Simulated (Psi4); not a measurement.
# N2 (SMILES N#N): a chain of runs

Aim: a structure relaxation (B97-3c/def2-mTZVP), then the harmonic vibrations, then the energy (FNO-CCSD(T)/cc-pVTZ) of N2. 

Program for the calculation: Psi4 1.11.

**What was measured.**

Huber and Herzberg, Constants of Diatomic Molecules quotes, for the gas: bond length 1.09769 Å.

The results are compared with them further down.

**1. The structure to begin with**

The species is N2 (2 atoms), meant as a singlet with charge 0. SMILES: `N#N`. The shape is that of a PBE0-D4/def2-TZVP optimisation. The run starts from this shape.

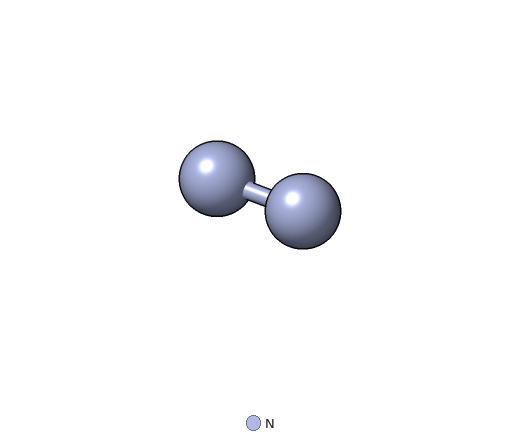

Viewed from a chosen angle; nitrogen light blue.

**2. A structure relaxation at B97-3c/def2-mTZVP (density fitting) (run 1)**

job.in reads:

```
memory 1600 mb

molecule system {
  0 1
  N      0.465500    -0.150300     0.239800
  N     -0.465500     0.150300    -0.239800
  symmetry c1
}

set reference rks
set geom_maxiter 60

result, w = optimize("b97-3c", return_wfn=True)
```

On the command line:

```
$ psi4 -i job.in -o job.out -n 1
```

job.out:

```text
[...]
  Running in c1 symmetry.
[...]
  Nuclear repulsion =   23.798341769446306
[...]
  Multiplicity = 1
[...]
  Nalpha       = 7
  Nbeta        = 7
[...]
    Number of basis functions: 38
[...]
   @DF-RKS iter   1:  -109.39918571804213   -3.51959e-01   1.08679e-02 DIIS/ADIIS
[...]
   @DF-RKS iter   6:  -109.47261367252585   -2.22400e-10   8.54697e-09 DIIS
[...]
  @DF-RKS Final Energy:  -109.47261367252585
   => Energetics <=
    Nuclear Repulsion Energy =             23.5892176650202856
    One-Electron Energy =                -194.5450887558462227
    Two-Electron Energy =                  75.0993461130269253
    DFT Exchange-Correlation Energy =     -13.6065183828879306
    Empirical Dispersion Energy =          -0.0095703118388939
    VV10 Nonlocal Energy =                  0.0000000000000000
    Total Energy =                       -109.4726136725258527
[...]
 Multipole Moments:
 ------------------------------------------------------------------------------------
     Multipole            Electronic (a.u.)      Nuclear  (a.u.)        Total (a.u.)
 ------------------------------------------------------------------------------------
 L = 1.  Multiply by 2.5417464519 to convert [e a0] to [Debye]
 Dipole X            :          0.0000000            0.0000000            0.0000000
 Dipole Y            :         -0.0000000            0.0000000           -0.0000000
 Dipole Z            :         -0.0000000            0.0000000           -0.0000000
 Magnitude           :                                                    0.0000000
[...]
  -Total Gradient:
     Atom            X                  Y                   Z
    ------   -----------------  -----------------  -----------------
       1       -0.000159623260     0.000000000000    -0.000000000000
       2        0.000159623260    -0.000000000000     0.000000000000
[...]
```

On the terminal:

```text
Optimizer: Optimization complete!
```

Run time: 6.6 s. Hardware: 1 thread of Intel Xeon Platinum 8488C (Sapphire Rapids), shared host; peak memory 0.28 GiB.

The path in brief:

| step | energy from the first frame kept (eV) | largest force (eV/Å) |
| --- | --- | --- |
| 0 | 0.0000 | 1.4775 |
| 1 | -0.0069 | 0.2386 |
| 2 | -0.0071 | 0.0082 |

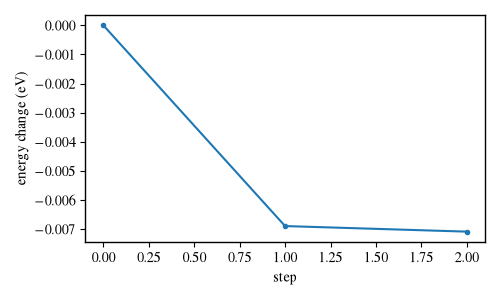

Energy along the run.

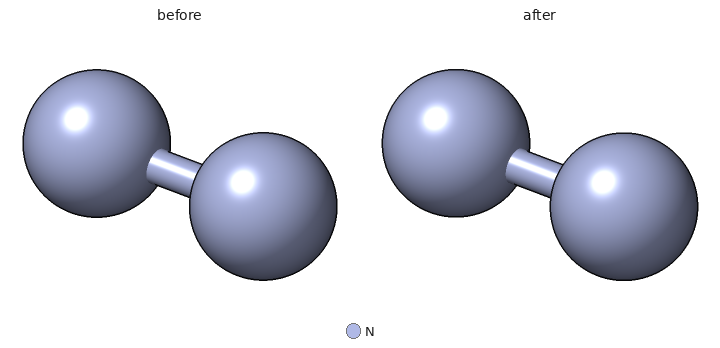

Before and after, at one scale.

After the run. Bond lengths: N1–N2 1.099 Å.

**3. The harmonic vibrations at B97-3c/def2-mTZVP (density fitting) (run 2)**

job.in reads:

```
memory 1600 mb

molecule {
  N      0.469627    -0.151632     0.241926
  N     -0.469627     0.151632    -0.241926
  symmetry c1
}

set {
  reference rks
  t 298.15
  rotational_symmetry_number 2
}

energy_value = freq('b97-3c')
```

On the command line:

```
$ psi4 -n 1 job.in job.out
```

job.out:

```text
[...]
  Running in c1 symmetry.
[...]
  Nuclear repulsion =   23.589212324577279
[...]
  Multiplicity = 1
[...]
  Nalpha       = 7
  Nbeta        = 7
[...]
    Number of basis functions: 38
[...]
   @DF-RKS iter   1:  -109.40230522376949   -3.69905e-01   1.06351e-02 ADIIS/DIIS
[...]
   @DF-RKS iter   7:  -109.47261367275144   -2.87059e-12   3.51570e-09 DIIS
[...]
    Orbital Energies [Eh]
    ---------------------
    Doubly Occupied:
       1A    -14.086770     2A    -14.085504     3A     -1.047762
       4A     -0.497046     5A     -0.425609     6A     -0.425609
       7A     -0.376944
[...]
  @DF-RKS Final Energy:  -109.47261367275144
   => Energetics <=
    Nuclear Repulsion Energy =             23.5892025642470102
    One-Electron Energy =                -194.5450604640264203
    Two-Electron Energy =                  75.0993321230491944
    DFT Exchange-Correlation Energy =     -13.6065176068873743
    Empirical Dispersion Energy =          -0.0095702891338444
    VV10 Nonlocal Energy =                  0.0000000000000000
    Total Energy =                       -109.4726136727514358
[...]
  -Total Gradient:
     Atom            X                  Y                   Z
    ------   -----------------  -----------------  -----------------
       1       -0.000157617143     0.000000000000    -0.000000143382
       2        0.000157617143    -0.000000000000     0.000000143382
[...]
  ==> Harmonic Vibrational Analysis <==
[...]
  Freq [cm^-1]                2388.3396
[...]
  IR activ [km/mol]             0.0000
[...]
  Total E_0, Enthalpy at 0 [K]                                                         -109.46717263 [Eh]
[...]
  Total H, Enthalpy at  298.15 [K]                                                     -109.46386788 [Eh]
[...]
  Total G, Gibbs energy at  298.15 [K]                                                 -109.48561156 [Eh]
[...]
```

It took 10 s on 1 thread of Intel Xeon Platinum 8488C (Sapphire Rapids), shared host; peak memory 0.27 GiB.

**4. A single-point energy at FNO-CCSD(T)/cc-pVTZ (run 3)**

n2.inp reads:

```
memory 1.6 GB

molecule {
  N      0.88746641    -0.28654295     0.45717388
  N     -0.88746641     0.28654295    -0.45717388
  units au
}

set {
  basis cc-pVTZ
  scf_type pk
  freeze_core true
}

energy('fno-ccsd(t)')
```

On the command line:

```
$ psi4 n2.inp n2.out -n 1
```

n2.out:

```text
[...]
  Running in d2h symmetry.
[...]
  Nuclear repulsion =   23.589212384215354
[...]
  Multiplicity = 1
[...]
  Nalpha       = 7
  Nbeta        = 7
[...]
    Number of basis functions: 60
[...]
   @RHF iter   1:  -108.97708199018372   -8.93414e-01   4.83898e-03 DIIS/ADIIS
[...]
   @RHF iter   8:  -108.98316761937549   -8.66862e-13   5.54592e-09 DIIS
[...]
  @RHF Final Energy:  -108.98316761937549
   => Energetics <=
    Nuclear Repulsion Energy =             23.5892123842153545
    One-Electron Energy =                -194.2203029684149840
    Two-Electron Energy =                  61.6479229648241329
    Total Energy =                       -108.9831676193754930
[...]
 Multipole Moments:
 ------------------------------------------------------------------------------------
     Multipole            Electronic (a.u.)      Nuclear  (a.u.)        Total (a.u.)
 ------------------------------------------------------------------------------------
 L = 1.  Multiply by 2.5417464519 to convert [e a0] to [Debye]
 Dipole X            :          0.0000000            0.0000000            0.0000000
 Dipole Y            :          0.0000000            0.0000000            0.0000000
 Dipole Z            :          0.0000000            0.0000000            0.0000000
 Magnitude           :                                                    0.0000000
[...]
      * MP2 total energy:                   -109.357264426343
[...]
      * MP2 total energy:                   -109.357264426343
[...]
      * MP3 total energy:                   -109.349358011664
[...]
      * CCSD total energy:                  -109.355343749467
[...]
      * CCSD(T) total energy                -109.373882627981
[...]
```

Wall time 4.5 s (1 thread of Intel Xeon Platinum 8488C (Sapphire Rapids), shared host); peak memory 0.24 GiB.

**5. Results**

```
                                                                           quantity             value
                                  run 1, B97-3c/def2-mTZVP: total energy at the end     -109.47261 Eh
                                            run 1, B97-3c/def2-mTZVP: dipole moment            0.00 D
                                              run 1, B97-3c/def2-mTZVP: HOMO energy         -10.26 eV
                                              run 1, B97-3c/def2-mTZVP: LUMO energy          -1.83 eV
                                            run 1, B97-3c/def2-mTZVP: HOMO–LUMO gap           8.43 eV
                                              run 1, B97-3c/def2-mTZVP: bond length           1.099 Å
                                      run 2, B97-3c/def2-mTZVP: harmonic wavenumber         2388 cm⁻¹
                                        run 2, B97-3c/def2-mTZVP: zero-point energy       14.3 kJ/mol
run 2, B97-3c/def2-mTZVP: ideal-gas entropy at 298.15 K (symmetry number 2 as used)  45.8 cal/(mol K)
                                           run 3, FNO-CCSD(T)/cc-pVTZ: total energy     -109.37388 Eh
                    run 3, FNO-CCSD(T)/cc-pVTZ: HOMO energy (Hartree–Fock orbitals)         -16.64 eV
                    run 3, FNO-CCSD(T)/cc-pVTZ: LUMO energy (Hartree–Fock orbitals)           4.39 eV
                  run 3, FNO-CCSD(T)/cc-pVTZ: HOMO–LUMO gap (Hartree–Fock orbitals)          21.02 eV
            run 3, FNO-CCSD(T)/cc-pVTZ: correlation energy (2 core orbitals frozen)        -390.7 mEh
                                         run 3, FNO-CCSD(T)/cc-pVTZ: (T) correction        -18.54 mEh
                                          run 3, FNO-CCSD(T)/cc-pVTZ: T1 diagnostic             0.013
```

The optimisation (run 1, B97-3c/def2-mTZVP) took 3 steps and changed the energy by -0.007 eV. At B97-3c/def2-mTZVP: The measured bond length is 1.098 Å (Huber and Herzberg, Constants of Diatomic Molecules); the computed value is 0.002 Å (0.1 %) too high. The one mode (run 2, B97-3c/def2-mTZVP) is real, so the shape is a minimum at this level. The triples (run 3, FNO-CCSD(T)/cc-pVTZ) make up 4.7 % of the correlation energy.
